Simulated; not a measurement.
## Tuning the hybrid under G0W0: CdTe (F-43m)

Aim: G0W0 for CdTe (F-43m) as the exact-exchange fraction of the start is raised.

Program: an electronic-structure code. Level of theory: G0W0 on a series of starts, plane waves, PAW. Results are calculated unless marked as measured.

**Experimental background.**

- Gap 1.32 ± 0.02 eV: direct optical gap from Tauc analysis, 2.5 h deposition; UV-vis diffuse reflectance; film (electrodeposited 2.5 h on FTO, nearly stoichiometric) (“Electrodeposition of CdTe Thin Films for Solar Energy Water Splitting”, 2020, pmc:7177234).

- Gap 1.592 eV: near-band-edge L1 bound-exciton energy extrapolated to 0 K (Varshni), slightly below the true gap; temperature-dependent photoluminescence; 0 K; bulk crystal (vertical Bridgman single crystal) (“Photoluminescence characteristics of Cd1-xMnxTe single crystals grown by the vertical Bridgman method”, 2012, pmc:3275455).

- Gap 1.48 ± 0.02 eV: direct optical gap from Tauc analysis, 1.5 h deposition; UV-vis diffuse reflectance; film (electrodeposited 1.5 h on FTO, Te-rich) (“Electrodeposition of CdTe Thin Films for Solar Energy Water Splitting”, 2020, pmc:7177234).

Report form: the programs' logs are mostly left out.

In doubt: masses and optical values from hybrid runs of this build are listed as unsure, which bears on the screening that GW takes from such a start.

### Step 1. Starting point

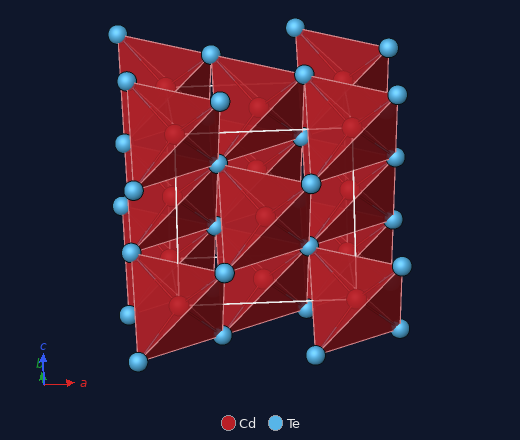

The cell as given, slightly off an axis (cadmium red, tellurium blue). This picture shows the conventional cell, with its axes. Some periodic images of atoms are drawn too.

The cell and positions come from the Crystallography Open Database and are kept as given unless a step says otherwise. Spin-orbit coupling is left out unless a step names it.

### Step 2. Start PBE

G0W0 replaces the xc potential by the self-energy, built once from these orbitals. Only a window of levels is corrected, while the sums run over the empty bands that the input names. This step takes PAW set soft_1 files.

This step: G0W0 on PBE, plane waves, PAW; PAW set soft_1.

Input file input.yaml:

```yaml
crystal:
  lattice:
    - [0.0, 3.24, 3.24]
    - [3.24, 0.0, 3.24]
    - [3.24, 3.24, 0.0]
  atoms:
    - { symbol: Cd, position: [0.0, 0.0, 0.0] }
    - { symbol: Te, position: [0.25, 0.25, 0.25] }
kpoints:
  mp_grid: { grid: [6, 6, 6] }
hamiltonian:
  xc: pbe
  pseudopotentials: { kind: paw, paw: { folder: soft_1 } }
scf:
  occupations: { method: fixed }
gw:
  n_empty_bands: 283
  ecut_chi: 150.0
  qp_bands: [v2, c2]
  qp_kpoints: band_edges
  screening: { model: contour_deformation }
```

The run is started by

```console
dft run input.yaml --threads 3 --pin off --max-ram 92160MiB --backend cuda --events-out ev --progress --plain --runs-dir out --devices 1 --max-vram 13GiB
```

The job ended after 25 s (1 × NVIDIA H100 80GB HBM3 (shared by 6 runs) with 3 threads of AMD EPYC 7R13 (Zen 3), shared host; peak memory 1.5 GiB; 32 s of CPU time).

Numbers from this step:

| Property | Result |
| --- | --- |
| bands summed | 301 |
| RPA ε∞ on this mesh (eigenvalues) | 12.91, 12.91, 12.91 |
| plane waves in the screening matrix | 283 |
| q-points in the mesh | 216 |
| G0W0 gap on the mesh | 1.414 eV |
| k of the valence top | 0, 0, 0 |
| k of the conduction bottom | 0, 0, 0 |
| starting gap on the mesh | 0.7707 eV |
| Z at the valence top | 0.7470 |
| Z at the conduction bottom | 0.7722 |
| least direct G0W0 gap on the computed points | 1.414 eV |

The gap on the mesh goes from 0.77 eV to 1.41 eV, a correction of +0.64 eV. The program marks an edge row as in doubt. Between the two edge states, bare exchange in place of the xc potential would open the gap by 5.52 eV, and correlation takes back 4.88 eV.

### Step 3. Start PBE with 5 % exact exchange

The share of exact exchange in the start is moved, to follow start and result together. These starts are built on PBE, whatever the semilocal base run was.

This step: G0W0 on PBE (exact-exchange fraction 0.05), plane waves, PAW; PAW set soft_1.

input.yaml: that of step 2 with these lines changed.

```diff
@@ -11,3 +11,3 @@
 hamiltonian:
-  xc: pbe
+  xc: { exchange: pbe, correlation: pbe, exx: { coeff: 0.05 } }
   pseudopotentials: { kind: paw, paw: { folder: soft_1 } }
```

It took 64 s on 1 × NVIDIA H100 80GB HBM3 (shared by 6 runs) with 3 threads; peak memory 1.7 GiB.

This step gave:

- bands summed: 301
- RPA ε∞ on this mesh (eigenvalues): 9.673, 9.673, 9.673
- plane waves in the screening matrix: 283
- q-points in the mesh: 216
- G0W0 gap on the mesh: 1.585 eV
- k of the valence top: 0, 0, 0
- k of the conduction bottom: 0, 0, 0
- starting gap on the mesh: 1.045 eV
- Z at the valence top: 0.7649
- Z at the conduction bottom: 0.7896
- least direct G0W0 gap on the computed points: 1.585 eV

Against the run with 6×6×6 mesh, 283 empty bands, screening to 150 eV, PAW set soft_1 files on PBE, the gap moves by +0.17 eV, while the start moved by +0.27 eV.

### Step 4. Start PBE with 10 % exact exchange

This step: G0W0 on PBE (exact-exchange fraction 0.1), plane waves, PAW; PAW set soft_1.

input.yaml: that of step 3 with these lines changed.

```diff
@@ -11,3 +11,3 @@
 hamiltonian:
-  xc: { exchange: pbe, correlation: pbe, exx: { coeff: 0.05 } }
+  xc: { exchange: pbe, correlation: pbe, exx: { coeff: 0.1 } }
   pseudopotentials: { kind: paw, paw: { folder: soft_1 } }
```

Elapsed: 62 s, on 1 × NVIDIA H100 80GB HBM3 (shared by 6 runs) with 3 threads; peak memory 1.7 GiB; 59 s of CPU time.

This step gave:

* bands summed: 301
* RPA ε∞ on this mesh (eigenvalues): 8.012, 8.012, 8.012
* plane waves in the screening matrix: 283
* G0W0 gap on the mesh: 1.726 eV
* k of the valence top: 0, 0, 0
* k of the conduction bottom: 0, 0, 0
* starting gap on the mesh: 1.329 eV
* least direct G0W0 gap on the computed points: 1.726 eV

Against the run with 6×6×6 mesh, 283 empty bands, screening to 150 eV, PAW set soft_1 files on PBE with 5 % exact exchange, the gap moves by +0.14 eV, while the start moved by +0.28 eV.

### Step 5. Start PBE with 15 % exact exchange

This step: G0W0 on PBE (exact-exchange fraction 0.15), plane waves, PAW; PAW set soft_1.

input.yaml: that of step 4 with these lines changed.

```diff
@@ -11,3 +11,3 @@
 hamiltonian:
-  xc: { exchange: pbe, correlation: pbe, exx: { coeff: 0.1 } }
+  xc: { exchange: pbe, correlation: pbe, exx: { coeff: 0.15 } }
   pseudopotentials: { kind: paw, paw: { folder: soft_1 } }
```

Elapsed: 59 s, on 1 × NVIDIA H100 80GB HBM3 (shared by 6 runs) with 3 threads; peak memory 1.7 GiB.

This step gave:

```
bands summed                                 : 301
RPA ε∞ on this mesh (eigenvalues)            : 6.979, 6.979, 6.979
plane waves in the screening matrix          : 283
G0W0 gap on the mesh                         : 1.856 eV
k of the valence top                         : 0, 0, 0
k of the conduction bottom                   : 0, 0, 0
starting gap on the mesh                     : 1.622 eV
least direct G0W0 gap on the computed points : 1.856 eV
```

Against the run with 6×6×6 mesh, 283 empty bands, screening to 150 eV, PAW set soft_1 files on PBE with 10 % exact exchange, the gap moves by +0.13 eV, while the start moved by +0.29 eV.

### Step 6. Start PBE with 20 % exact exchange

This step: G0W0 on PBE (exact-exchange fraction 0.2), plane waves, PAW; PAW set soft_1.

input.yaml: that of step 5 with these lines changed.

```diff
@@ -11,3 +11,3 @@
 hamiltonian:
-  xc: { exchange: pbe, correlation: pbe, exx: { coeff: 0.15 } }
+  xc: { exchange: pbe, correlation: pbe, exx: { coeff: 0.2 } }
   pseudopotentials: { kind: paw, paw: { folder: soft_1 } }
```

The job ended after 47 s (1 × NVIDIA H100 80GB HBM3 (shared by 6 runs) with 3 threads; peak memory 1.7 GiB; 56 s of CPU time).

Numbers from this step:

- bands summed: 301
- RPA ε∞ on this mesh (eigenvalues): 6.256, 6.256, 6.256
- plane waves in the screening matrix: 283
- G0W0 gap on the mesh: 1.981 eV
- k of the valence top: 0, 0, 0
- k of the conduction bottom: 0, 0, 0
- starting gap on the mesh: 1.922 eV
- least direct G0W0 gap on the computed points: 1.981 eV

Against the run with 6×6×6 mesh, 283 empty bands, screening to 150 eV, PAW set soft_1 files on PBE with 15 % exact exchange, the gap moves by +0.12 eV, while the start moved by +0.30 eV.

### Step 7. Start PBE with 75 % exact exchange

This step: G0W0 on PBE (exact-exchange fraction 0.75), plane waves, PAW; PAW set soft_1.

input.yaml: that of step 6 with these lines changed.

```diff
@@ -11,3 +11,3 @@
 hamiltonian:
-  xc: { exchange: pbe, correlation: pbe, exx: { coeff: 0.2 } }
+  xc: { exchange: pbe, correlation: pbe, exx: { coeff: 0.75 } }
   pseudopotentials: { kind: paw, paw: { folder: soft_1 } }
```

It took 50 s on 1 × NVIDIA H100 80GB HBM3 (shared by 6 runs) with 3 threads; peak memory 1.8 GiB; 61 s of CPU time.

This step gave:

```yaml
bands_summed: 301
rpa_eps_infinity_on_this_mesh_eigenvalues: 3.377, 3.377, 3.377
plane_waves_in_the_screening_matrix: 283
g0w0_gap_on_the_mesh: 3.204 eV
k_of_the_valence_top: 0, 0, 0
k_of_the_conduction_bottom: 0, 0, 0
starting_gap_on_the_mesh: 5.585 eV
least_direct_g0w0_gap_on_the_computed_points: 3.204 eV
```

Against the run with 6×6×6 mesh, 283 empty bands, screening to 150 eV, PAW set soft_1 files on PBE with 20 % exact exchange, the gap moves by +1.22 eV, while the start moved by +3.66 eV.

### Step 8. Start Hartree-Fock

This step: G0W0 on Hartree-Fock, plane waves, PAW; PAW set soft_1.

input.yaml: that of step 7 with these lines changed.

```diff
@@ -11,3 +11,3 @@
 hamiltonian:
-  xc: { exchange: pbe, correlation: pbe, exx: { coeff: 0.75 } }
+  xc: hf
   pseudopotentials: { kind: paw, paw: { folder: soft_1 } }
```

Wall time 55 s (1 × NVIDIA H100 80GB HBM3 (shared by 6 runs) with 3 threads); peak memory 1.7 GiB; 68 s of CPU time.

This step gave:

- bands summed: 301
- RPA ε∞ on this mesh (eigenvalues): 2.900, 2.900, 2.900
- plane waves in the screening matrix: 283
- G0W0 gap on the mesh: 3.646 eV
- k of the valence top: 0, 0, 0
- k of the conduction bottom: 0, 0, 0
- starting gap on the mesh: 7.359 eV
- least direct G0W0 gap on the computed points: 3.646 eV

Against the run with 6×6×6 mesh, 283 empty bands, screening to 150 eV, PAW set soft_1 files on PBE with 75 % exact exchange, the gap moves by +0.44 eV, while the start moved by +1.77 eV.

### Step 9. The series

All with 6×6×6 mesh, 283 empty bands, screening to 150 eV, PAW set soft_1 files. The hybrids mix exact exchange into PBE; the row at zero is PBE, and that at one is Hartree-Fock, without correlation. Times are wall times on 1 × NVIDIA H100 80GB HBM3 (shared by 6 runs) with 3 threads of AMD EPYC 7R13 (Zen 3), shared host, good to a factor of about two.

```
exact-exchange fraction  starting gap (eV)  G0W0 gap (eV)  shift (eV)  mean RPA ε∞  time
                      0               0.77           1.41       +0.64        12.91  25 s
                   0.05               1.05           1.58       +0.54         9.67  64 s
                    0.1               1.33           1.73       +0.40         8.01  62 s
                   0.15               1.62           1.86       +0.23         6.98  59 s
                    0.2               1.92           1.98       +0.06         6.26  47 s
                   0.75               5.58           3.20       −2.38         3.38  50 s
                      1               7.36           3.65       −3.71         2.90  55 s
```

The parts of the quasiparticle energy at the two band edges (eV; QP = start + Σx + Σc − Vxc):

```
         run               edge  start      Σx     Σc     Vxc     Z    QP
         PBE        valence top   7.46  -17.76   1.26  -15.90  0.75  6.87
         PBE  conduction bottom   8.23   -9.64  -3.62  -13.31  0.77  8.28
Hartree-Fock        valence top   5.32  -17.30   0.77  -17.27  0.88  6.06
Hartree-Fock  conduction bottom  12.67   -7.58  -3.00   -7.61  0.89  9.71
```

For a hybrid start, Vxc holds its share of exact exchange.

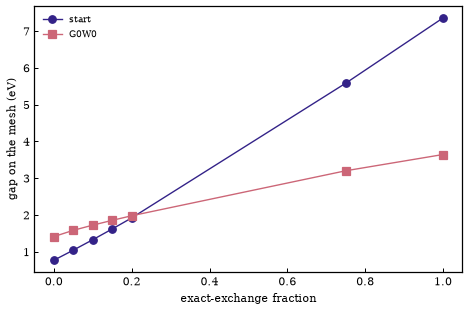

Starting and G0W0 gaps against the exact-exchange fraction.

### Step 10. Outcome

| Item | Value |
| --- | --- |
| PBE | start 0.77 eV, G0W0 1.41 eV |
| PBE with 5 % exact exchange | start 1.05 eV, G0W0 1.58 eV |
| PBE with 10 % exact exchange | start 1.33 eV, G0W0 1.73 eV |
| PBE with 15 % exact exchange | start 1.62 eV, G0W0 1.86 eV |
| PBE with 20 % exact exchange | start 1.92 eV, G0W0 1.98 eV |
| PBE with 75 % exact exchange | start 5.58 eV, G0W0 3.20 eV |
| Hartree-Fock | start 7.36 eV, G0W0 3.65 eV |
| known limits | not at the basis limit; no spin-orbit coupling |

From 0 to 1 the starting gap changes by +6.59 eV and the G0W0 gap by +2.23 eV, while the mean ε∞ goes from 12.91 to 2.90. Against experiment, by G0W0@PBE: the direct gap of 1.41 eV lies +0.09 eV from the measured 1.32 ± 0.02 eV (direct, 2020); the direct gap of 1.41 eV lies −0.18 eV from the measured 1.592 eV (exciton, 0 K, 2012); the direct gap of 1.41 eV lies −0.07 eV from the measured 1.48 ± 0.02 eV (direct, 2020). An exciton line or allowed optical edge lies below the quasiparticle gap by the binding energy; a forbidden edge can push the onset above it. The fundamental gap at the top of the series is 3.65 eV. These are gaps on a coarse mesh. The calculation has static nuclei and no excitons; a measured gap holds zero-point and thermal motion, which mostly lowers it. With atoms this heavy the missing spin-orbit coupling can matter too. Bands and cutoff are finite, so the gap is not at the basis limit. The miss can reach some tenths of an eV and take either sign; the mesh is an error of its own. The program warns that the mesh is coarse for exact exchange, which bears on the hybrid start's gap. The program marks a band-edge row as in doubt, so the gap is less sure than its digits.

[Paths, hosts, dates, memory and timing lines, banners, echoed tables and standing remarks are left out of the program output.]

[Logs are printed without paths, hosts, clocks, repeated set-up lines and the standing remarks that a program may print on its own settings, such as how far it seeks lower states.]

[Runs of the session that timed out or met a known fault of the program may be left out.]

[Cells called generated may have been cut or substituted from an entry of the Crystallography Open Database or the Materials Project.]

[Hosts, paths, dates, database ids (printed as entryN), source tags and the programs' standing remarks are cut or masked in the printed files.]
